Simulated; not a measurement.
# VClO: which magnetic order is lowest, part 2 of 2

Aim: find out whether VClO carries moments, and which collinear order costs least.

Plane-wave spin-polarised DFT; first run at PBEsol with U = 3.2 eV on V d; each input names its own settings.

So far, largest site moment (μB): step 2 (start 1: ferro ++) 1.53; step 3 (run 2 (antiferro q=(1/2,1/2,0) +−+−)) 1.51.

## (4) Start 3: antiferro q=(1/2,0,0) +−+−

Level of this step: PBEsol with U = 3.2 eV on V d; plane-wave spin-polarised DFT, collinear, default PAW files, self-consistent single point.

The density is converged from the given moments; the state reached depends on that start.

To compare like with like, the orbital state of the lowest run so far is carried over.

The cell is doubled to 12 atoms to hold this order.

This run holds the same structure in another cell (b 5.018 → 3.780 Å, γ 48.9 → 90.0°).

input.yaml reads:

```yaml
crystal:
  lattice:
    - [6.6, 0.0, 0.0]
    - [0.0, 3.78, 0.0]
    - [0.0, 0.0, 7.91]
  atoms:
    - { symbol: V, position: [0.0, 0.5, 0.1148], spin: 2.0 }
    - { symbol: V, position: [0.5, 0.5, 0.1148], spin: -2.0 }
    - { symbol: V, position: [0.25, 0.0, 0.8852], spin: 2.0 }
    - { symbol: V, position: [0.75, 0.0, 0.8852], spin: -2.0 }
    - { symbol: Cl, position: [0.25, 0.5, 0.3279] }
    - { symbol: Cl, position: [0.75, 0.5, 0.3279] }
    - { symbol: Cl, position: [0.0, 0.0, 0.6721] }
    - { symbol: Cl, position: [0.5, 0.0, 0.6721] }
    - { symbol: O, position: [0.25, 0.5, 0.9542] }
    - { symbol: O, position: [0.75, 0.5, 0.9542] }
    - { symbol: O, position: [0.0, 0.0, 0.0458] }
    - { symbol: O, position: [0.5, 0.0, 0.0458] }
magnetization:
  spin_polarized: true
kpoints:
  mp_grid: { grid: [5, 8, 4] }
hamiltonian:
  xc: pbesol
  hubbard:
    occupation_matrices:
      a0_more:
        matrix:
          - [0.9222, 0.0, 0.0, -0.2084, -0.0002]
          - [0.0, 0.2688, -0.0007, 0.0, 0.0]
          - [0.0, -0.0007, 0.1403, 0.0, 0.0]
          - [-0.2084, 0.0, 0.0, 0.3256, 0.0003]
          - [-0.0002, 0.0, 0.0, 0.0003, 0.9908]
      a0_less:
        matrix:
          - [0.0957, 0.0, 0.0, 0.0611, -0.0001]
          - [0.0, 0.2104, -0.0003, 0.0, 0.0]
          - [0.0, -0.0003, 0.1024, 0.0, 0.0]
          - [0.0611, 0.0, 0.0, 0.1858, -0.0004]
          - [-0.0001, 0.0, 0.0, -0.0004, 0.077]
      a1_more:
        matrix:
          - [0.9222, 0.0, 0.0, -0.2084, -0.0002]
          - [0.0, 0.2688, -0.0007, 0.0, 0.0]
          - [0.0, -0.0007, 0.1403, 0.0, 0.0]
          - [-0.2084, 0.0, 0.0, 0.3256, 0.0003]
          - [-0.0002, 0.0, 0.0, 0.0003, 0.9908]
      a1_less:
        matrix:
          - [0.0957, 0.0, 0.0, 0.0611, -0.0001]
          - [0.0, 0.2104, -0.0003, 0.0, 0.0]
          - [0.0, -0.0003, 0.1024, 0.0, 0.0]
          - [0.0611, 0.0, 0.0, 0.1858, -0.0004]
          - [-0.0001, 0.0, 0.0, -0.0004, 0.077]
    sites:
      - { site: 0, l: d, u_eff: 3.2, starting_ns: [{ spin: up, occupation_matrix: a0_more }, { spin: down, occupation_matrix: a0_less }] }
      - { site: 1, l: d, u_eff: 3.2, starting_ns: [{ spin: up, occupation_matrix: a0_less }, { spin: down, occupation_matrix: a0_more }] }
      - { site: 2, l: d, u_eff: 3.2, starting_ns: [{ spin: up, occupation_matrix: a1_more }, { spin: down, occupation_matrix: a1_less }] }
      - { site: 3, l: d, u_eff: 3.2, starting_ns: [{ spin: up, occupation_matrix: a1_less }, { spin: down, occupation_matrix: a1_more }] }
scf:
  occupations: { method: fermi_dirac, width: 0.1 }
  lower_state_search: "off"
checkpoint:
  write: ground.run
  compress: false
  write_wavefunctions: false
  write_every: 100000
```

Started as:

```console
$ dft run input.yaml --threads 8 --pin off --max-ram 15360MiB --backend cpu --events-out ev --progress --plain --runs-dir out
```

Numbers of over 12 decimals in the logs are rounded to 6 here.

The program printed:

```text
[...]
Free energy (F): -18031.210721 eV
[...]
Internal energy: -18031.210413 eV  (E = F + TS)
E sigma→0 (E₀):  -18031.210567 eV
Entropy (-TS):   -0.000308 eV (-0.026 meV/atom)
Fermi energy:    7.113076 eV
[...]
--- Specified on-site occupations, and those of the state reported ---
  electrons in the specified blocks: 13.2760 specified, 13.2666 found
[...]
Occupation matrices written to <dir>
[key lines of the parts left out:]
SCF converged after 19 iterations
Magnetization: -0.0000 μB (52.0000 up, 52.0000 down)
```

Wall time 33 s (8 threads of Arm Neoverse V2, shared host); peak memory 2.2 GiB.

Site moment by atom:

```tsv
atom	site moment (μB)
V1	1.51
V2	-1.51
V3	1.51
V4	-1.51
Cl5	0.00
Cl6	0.00
Cl7	0.00
Cl8	0.00
O9	-0.01
O10	0.01
O11	-0.01
O12	0.01
```

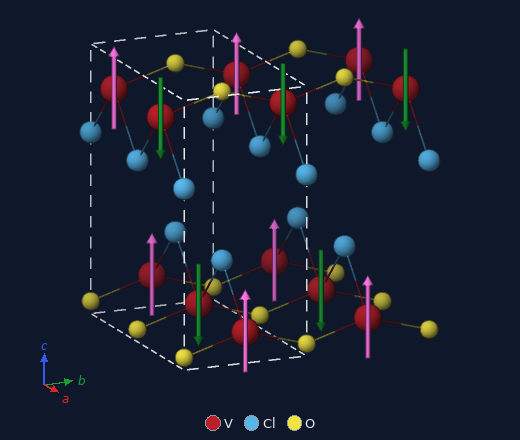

Site moment as arrows, the longest 1.51 μB. Up and down stand for the sign. Arrows give size and sign along the axis of quantisation, drawn up and down the page. The two directions have two colours. 1×2×1 cells are drawn. Some periodic images of atoms are drawn too.

The run ends antiferromagnetic, with moments up to 1.51 μB, 0.412 meV an atom above the first run in free energy.

## (5) Start 4: antiferro +−

To compare like with like, the orbital state of the lowest run so far is carried over.

input.yaml reads:

```yaml
crystal:
  lattice:
    - [3.3, 0.0, 0.0]
    - [0.0, 3.78, 0.0]
    - [0.0, 0.0, 7.91]
  atoms:
    - { symbol: V, position: [0.0, 0.5, 0.1148], spin: 2.0 }
    - { symbol: V, position: [0.5, 0.0, 0.8852], spin: -2.0 }
    - { symbol: Cl, position: [0.5, 0.5, 0.3279] }
    - { symbol: Cl, position: [0.0, 0.0, 0.6721] }
    - { symbol: O, position: [0.5, 0.5, 0.9542] }
    - { symbol: O, position: [0.0, 0.0, 0.0458] }
magnetization:
  spin_polarized: true
kpoints:
  mp_grid: { grid: [10, 8, 4] }
hamiltonian:
  xc: pbesol
  hubbard:
    occupation_matrices:
      a0_more:
        matrix:
          - [0.9222, 0.0, 0.0, -0.2084, -0.0002]
          - [0.0, 0.2688, -0.0007, 0.0, 0.0]
          - [0.0, -0.0007, 0.1403, 0.0, 0.0]
          - [-0.2084, 0.0, 0.0, 0.3256, 0.0003]
          - [-0.0002, 0.0, 0.0, 0.0003, 0.9908]
      a0_less:
        matrix:
          - [0.0957, 0.0, 0.0, 0.0611, -0.0001]
          - [0.0, 0.2104, -0.0003, 0.0, 0.0]
          - [0.0, -0.0003, 0.1024, 0.0, 0.0]
          - [0.0611, 0.0, 0.0, 0.1858, -0.0004]
          - [-0.0001, 0.0, 0.0, -0.0004, 0.077]
      a1_more:
        matrix:
          - [0.9222, 0.0, 0.0, -0.2084, -0.0002]
          - [0.0, 0.2688, -0.0007, 0.0, 0.0]
          - [0.0, -0.0007, 0.1403, 0.0, 0.0]
          - [-0.2084, 0.0, 0.0, 0.3256, 0.0003]
          - [-0.0002, 0.0, 0.0, 0.0003, 0.9908]
      a1_less:
        matrix:
          - [0.0957, 0.0, 0.0, 0.0611, -0.0001]
          - [0.0, 0.2104, -0.0003, 0.0, 0.0]
          - [0.0, -0.0003, 0.1024, 0.0, 0.0]
          - [0.0611, 0.0, 0.0, 0.1858, -0.0004]
          - [-0.0001, 0.0, 0.0, -0.0004, 0.077]
    sites:
      - { site: 0, l: d, u_eff: 3.2, starting_ns: [{ spin: up, occupation_matrix: a0_more }, { spin: down, occupation_matrix: a0_less }] }
      - { site: 1, l: d, u_eff: 3.2, starting_ns: [{ spin: up, occupation_matrix: a1_less }, { spin: down, occupation_matrix: a1_more }] }
scf:
  occupations: { method: fermi_dirac, width: 0.1 }
  lower_state_search: "off"
checkpoint:
  write: ground.run
  compress: false
  write_wavefunctions: false
  write_every: 100000
```

The program printed:

```text
[...]
Crystal: 6 atoms, lattice volume = 98.669 Å³
Basis set: ecut = 420 eV, 1957 PW (Γ)
Bands: 34, of which v1, the nominal top of the filled ones, is band 26 counted from 1 (25 counted from 0)
Symmetry: 2 space group operations
k-points: 126 of 320 (time reversal used)
[...]
Starting moments: Σ|m| = 4 μB on 2 of 6 sites
[...]
Free energy (F): -9015.579795 eV
[...]
Internal energy: -9015.579533 eV  (E = F + TS)
E sigma→0 (E₀):  -9015.579664 eV
Entropy (-TS):   -0.000262 eV (-0.044 meV/atom)
Fermi energy:    7.113414 eV
[...]
--- Specified on-site occupations, and those of the state reported ---
  electrons in the specified blocks: 6.6380 specified, 6.6294 found
[...]
Occupation matrices written to <dir>
[key lines of the parts left out:]
SCF converged after 16 iterations
Magnetization: 0.0000 μB (26.0000 up, 26.0000 down)
```

The job ended after 15 s (8 threads; peak memory 1 GiB; 1.9 min of CPU time).

The run ends antiferromagnetic, with moments up to 1.51 μB, 4.67 meV an atom above the first run in free energy.

## (6) Start 5: antiferro q=(0,1/2,0) +−+−

The shells start from the occupation matrices of the lowest run so far, in the hope that the orders share one orbital state.

The cell is doubled to 12 atoms to hold this order.

Changes to input.yaml since step 5:

```diff
@@ -3,11 +3,17 @@
     - [3.3, 0.0, 0.0]
-    - [0.0, 3.78, 0.0]
+    - [0.0, 7.56, 0.0]
     - [0.0, 0.0, 7.91]
   atoms:
-    - { symbol: V, position: [0.0, 0.5, 0.1148], spin: 2.0 }
-    - { symbol: V, position: [0.5, 0.0, 0.8852], spin: -2.0 }
-    - { symbol: Cl, position: [0.5, 0.5, 0.3279] }
+    - { symbol: V, position: [0.0, 0.25, 0.1148], spin: 2.0 }
+    - { symbol: V, position: [0.0, 0.75, 0.1148], spin: -2.0 }
+    - { symbol: V, position: [0.5, 0.0, 0.8852], spin: 2.0 }
+    - { symbol: V, position: [0.5, 0.5, 0.8852], spin: -2.0 }
+    - { symbol: Cl, position: [0.5, 0.25, 0.3279] }
+    - { symbol: Cl, position: [0.5, 0.75, 0.3279] }
     - { symbol: Cl, position: [0.0, 0.0, 0.6721] }
-    - { symbol: O, position: [0.5, 0.5, 0.9542] }
+    - { symbol: Cl, position: [0.0, 0.5, 0.6721] }
+    - { symbol: O, position: [0.5, 0.25, 0.9542] }
+    - { symbol: O, position: [0.5, 0.75, 0.9542] }
     - { symbol: O, position: [0.0, 0.0, 0.0458] }
+    - { symbol: O, position: [0.0, 0.5, 0.0458] }
 magnetization:
@@ -15,3 +21,3 @@
 kpoints:
-  mp_grid: { grid: [10, 8, 4] }
+  mp_grid: { grid: [10, 4, 4] }
 hamiltonian:
@@ -50,3 +56,5 @@
       - { site: 0, l: d, u_eff: 3.2, starting_ns: [{ spin: up, occupation_matrix: a0_more }, { spin: down, occupation_matrix: a0_less }] }
-      - { site: 1, l: d, u_eff: 3.2, starting_ns: [{ spin: up, occupation_matrix: a1_less }, { spin: down, occupation_matrix: a1_more }] }
+      - { site: 1, l: d, u_eff: 3.2, starting_ns: [{ spin: up, occupation_matrix: a0_less }, { spin: down, occupation_matrix: a0_more }] }
+      - { site: 2, l: d, u_eff: 3.2, starting_ns: [{ spin: up, occupation_matrix: a1_more }, { spin: down, occupation_matrix: a1_less }] }
+      - { site: 3, l: d, u_eff: 3.2, starting_ns: [{ spin: up, occupation_matrix: a1_less }, { spin: down, occupation_matrix: a1_more }] }
 scf:
```

The program printed:

```text
[...]
Crystal: 12 atoms, lattice volume = 197.339 Å³
Basis set: ecut = 420 eV, 3877 PW (Γ)
Bands: 68, of which v1, the nominal top of the filled ones, is band 52 counted from 1 (51 counted from 0)
Symmetry: 2 space group operations
k-points: 84 of 160
[...]
Starting moments: Σ|m| = 8 μB on 4 of 12 sites
[...]
Free energy (F): -18031.238465 eV
[...]
Internal energy: -18031.238306 eV  (E = F + TS)
E sigma→0 (E₀):  -18031.238386 eV
Entropy (-TS):   -0.000160 eV (-0.013 meV/atom)
Fermi energy:    7.078056 eV
[...]
--- Specified on-site occupations, and those of the state reported ---
  electrons in the specified blocks: 13.2760 specified, 13.2757 found
[...]
Occupation matrices written to <dir>
[key lines of the parts left out:]
SCF converged after 16 iterations
Magnetization: 0.0000 μB (52.0000 up, 52.0000 down)
```

It took 13 s on 8 threads; peak memory 2.1 GiB.

The run ends antiferromagnetic, with moments up to 1.52 μB, 1.90 meV an atom below the first run in free energy.

## (7) Order 6, typed as ferro ++

An open shell under U can end in several orbital states, so this order is run again from the occupation matrices of the lowest run so far.

input.yaml reads:

```yaml
crystal:
  lattice:
    - [3.3, 0.0, 0.0]
    - [0.0, 3.78, 0.0]
    - [0.0, 0.0, 7.91]
  atoms:
    - { symbol: V, position: [0.0, 0.5, 0.1148], spin: 2.0 }
    - { symbol: V, position: [0.5, 0.0, 0.8852], spin: 2.0 }
    - { symbol: Cl, position: [0.5, 0.5, 0.3279] }
    - { symbol: Cl, position: [0.0, 0.0, 0.6721] }
    - { symbol: O, position: [0.5, 0.5, 0.9542] }
    - { symbol: O, position: [0.0, 0.0, 0.0458] }
magnetization:
  spin_polarized: true
kpoints:
  mp_grid: { grid: [10, 8, 4] }
hamiltonian:
  xc: pbesol
  hubbard:
    occupation_matrices:
      a0_more:
        matrix:
          - [0.9222, 0.0, 0.0, -0.2084, -0.0002]
          - [0.0, 0.2688, -0.0007, 0.0, 0.0]
          - [0.0, -0.0007, 0.1403, 0.0, 0.0]
          - [-0.2084, 0.0, 0.0, 0.3256, 0.0003]
          - [-0.0002, 0.0, 0.0, 0.0003, 0.9908]
      a0_less:
        matrix:
          - [0.0957, 0.0, 0.0, 0.0611, -0.0001]
          - [0.0, 0.2104, -0.0003, 0.0, 0.0]
          - [0.0, -0.0003, 0.1024, 0.0, 0.0]
          - [0.0611, 0.0, 0.0, 0.1858, -0.0004]
          - [-0.0001, 0.0, 0.0, -0.0004, 0.077]
      a1_more:
        matrix:
          - [0.9222, 0.0, 0.0, -0.2084, -0.0002]
          - [0.0, 0.2688, -0.0007, 0.0, 0.0]
          - [0.0, -0.0007, 0.1403, 0.0, 0.0]
          - [-0.2084, 0.0, 0.0, 0.3256, 0.0003]
          - [-0.0002, 0.0, 0.0, 0.0003, 0.9908]
      a1_less:
        matrix:
          - [0.0957, 0.0, 0.0, 0.0611, -0.0001]
          - [0.0, 0.2104, -0.0003, 0.0, 0.0]
          - [0.0, -0.0003, 0.1024, 0.0, 0.0]
          - [0.0611, 0.0, 0.0, 0.1858, -0.0004]
          - [-0.0001, 0.0, 0.0, -0.0004, 0.077]
    sites:
      - { site: 0, l: d, u_eff: 3.2, starting_ns: [{ spin: up, occupation_matrix: a0_more }, { spin: down, occupation_matrix: a0_less }] }
      - { site: 1, l: d, u_eff: 3.2, starting_ns: [{ spin: up, occupation_matrix: a1_more }, { spin: down, occupation_matrix: a1_less }] }
scf:
  occupations: { method: fermi_dirac, width: 0.1 }
  lower_state_search: "off"
checkpoint:
  write: ground.run
  compress: false
  write_wavefunctions: false
  write_every: 100000
```

The program printed:

```text
[...]
Crystal: 6 atoms, lattice volume = 98.669 Å³
Basis set: ecut = 420 eV, 1957 PW (Γ)
Bands: 34, of which v1, the nominal top of the filled ones, is band 26 counted from 1 (25 counted from 0)
Symmetry: 4 space group operations
k-points: 126 of 320
[...]
Starting moments: Σ|m| = 4 μB on 2 of 6 sites
[...]
Free energy (F): -9015.607832 eV
[...]
Internal energy: -9015.607536 eV  (E = F + TS)
E sigma→0 (E₀):  -9015.607684 eV
Entropy (-TS):   -0.000296 eV (-0.049 meV/atom)
Fermi energy:    7.077439 eV
[...]
--- Specified on-site occupations, and those of the state reported ---
  electrons in the specified blocks: 6.6380 specified, 6.6365 found
[...]
Occupation matrices written to <dir>
[key lines of the parts left out:]
SCF converged after 15 iterations
Magnetization: 4.0000 μB (28.0000 up, 24.0000 down)
```

Elapsed: 8.1 s, on 8 threads; peak memory 1 GiB; 60 s of CPU time.

The run ends ferromagnetic, with moments up to 1.53 μB.

It ends on the same state as the earlier run of this order.

## (8) The states side by side

Lowest of the starts tried; no proof of the ground state. Ranking, by row:

```tsv
typed order	final state	order kept	energy over the lowest (meV an atom)	energy (meV a magnetic atom)	largest moment (μB)	net moment (μB a cell)	atoms
antiferro q=(1/2,1/2,0) +-+-	antiferromagnetic	yes	0	0	1.51	0	12
antiferro q=(0,1/2,0) +-+-	antiferromagnetic	yes	1.817	5.451	1.522	0	12
ferro ++	ferromagnetic	yes	3.717	11.15	1.531	4	6
antiferro q=(1/2,0,0) +-+-	antiferromagnetic	yes	4.129	12.39	1.508	0	12
antiferro +-	antiferromagnetic	yes	8.39	25.17	1.507	0	6
```

## (9) Check by the couplings

Couplings from a run on the lowest state (constrained moments), the nearest shells, then any above a tenth of the largest J:

```tsv
pair	distance (Å)	mean J (meV)	range within the shell (meV)
V–V	3.10	1.68	0.49
V–V	3.30	-1.56	0
V–V	3.78	-3.13	0
V–V	5.02	-0.0210	0.016
V–V	5.60	0.0552	0.0052
V–V	6.18	0.179	0.012
V–V	6.59	0.0062	0
V–V	6.60	-0.153	0
```

With E = −Σ J e·e over ordered pairs, summed pair by pair out to 10.30 Å, the orders cost (meV a magnetic atom):

```tsv
typed order	self-consistent	from the couplings
antiferro q=(1/2,1/2,0) +-+-	0.0	0.0
antiferro q=(0,1/2,0) +-+-	5.5	7.1
ferro ++	11.2	12.1
antiferro q=(1/2,0,0) +-+-	12.4	13.4
antiferro +-	25.2	27.5
```

## (10) Outcome

* lowest state found: antiferromagnetic (typed antiferro q=(1/2,1/2,0) +−+−)
* largest site moment in that state: 1.51 μB
* net moment a cell in that state: 0 μB
* next state: antiferromagnetic, 5.45 meV a magnetic atom higher

**Reading.** Of the runs that finished, the antiferromagnetic state from the start «antiferro q=(1/2,1/2,0) +−+−» lies lowest, with moments up to 1.51 μB, 5.5 meV a magnetic atom below the next, another antiferromagnetic state. The moments on V change by no more than 2 % between the orders, so they keep their size. A coupling run on the lowest state with moments reads a negative rotation (-0.031 meV a cell at q = (0.00, 0.00, -0.50) of its cell, a point of a coarse mesh), so another order, collinear or not, may lie lower; for orders in the ranking the self-consistent energies outweigh this reading. The couplings rank the orders as the self-consistent runs do; the largest miss is 2.35 meV, on an order at 25.2 meV.

Caveats: The k meshes of the cells are not all equivalent, which blurs small differences. Only 5 distinct collinear end states were compared; further patterns, canted and longer-period orders are not in the ranking. The cell is a database entry; whether it is the phase that this substance takes at low temperature was not checked, so the results belong to this structure alone. The program's own search for lower states was off in the run that this rests on.

[Logs and program files are shortened in this print: banners, set-up blocks, solver, clock and traceback lines can be left out without a mark of their own.]

[Logs are printed without paths, hosts, clocks, repeated set-up lines and the standing remarks that a program may print on its own settings, such as how far it seeks lower states.]

[Hosts, paths, dates, database ids (printed as entryN), source tags and the programs' standing remarks are cut or masked in the printed files.]

[Where a cell is said to come from a database of computed structures, the database is the Materials Project.]
